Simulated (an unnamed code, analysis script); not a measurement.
# Does BaCo₂As₂ want to be a ferromagnet?

BaCo₂As₂ in the tetragonal space group I4/mmm, a = 4.002 Å and c = 12.391 Å. The total spin moment was held at a series of values (the cell holds 5 atoms), calculated in the unnamed code with the PBEsol functional (a plane-wave cutoff of 420 eV and 14 × 14 × 14 k-points). The second plot shows the slope dE/dM, which is the magnetic field needed to hold each moment. Energies count from the state without a moment.

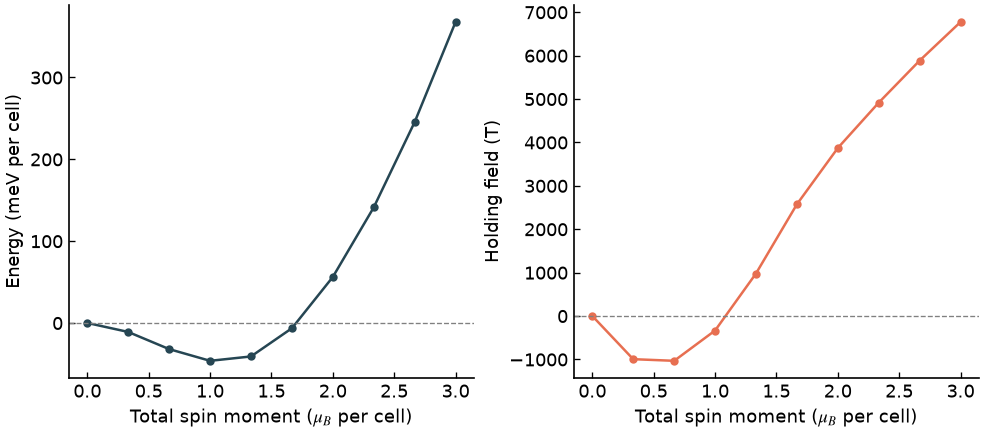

The energy falls as soon as a moment forms, so the state without spin is unstable, as by Stoner's criterion. A run with a free moment settles at 1.10 μB per cell, where the slope vanishes. The lowest point of the curve is 46.3 meV below the state without spin. Holding 3.00 μB would take about 6800 T, far more than any laboratory magnet gives. Antiferromagnetic orders need runs of their own, so this doesn't tell whether one of them lies lower. The cell is a computed one from the Materials Project, not a measured one.

Measured cost of this study's runs, whether or not they are used above (unnamed code, BaCo2As2, 5 atoms, k-mesh 14×14×14, cutoff 420 eV), on shared hosts:

| run | level | hardware | runs | wall time |
| --- | --- | --- | --- | --- |
| SCF, from a saved state | PBEsol, spin-polarised | 2 threads of Intel Xeon at 2.50GHz (Skylake/Cascade Lake) | 1 | 3.1 min |
| SCF | PBEsol | 1 thread of Intel Xeon at 2.50GHz (Skylake/Cascade Lake) | 2 | 2.5 to 2.6 min each |
| SCF | PBEsol, spin-polarised | 1 thread of Intel Xeon at 2.50GHz (Skylake/Cascade Lake) | 13 | 4.9 to 6.9 min each |

Each time is that of one step. Some steps read the files of earlier runs, which need not all be listed here.
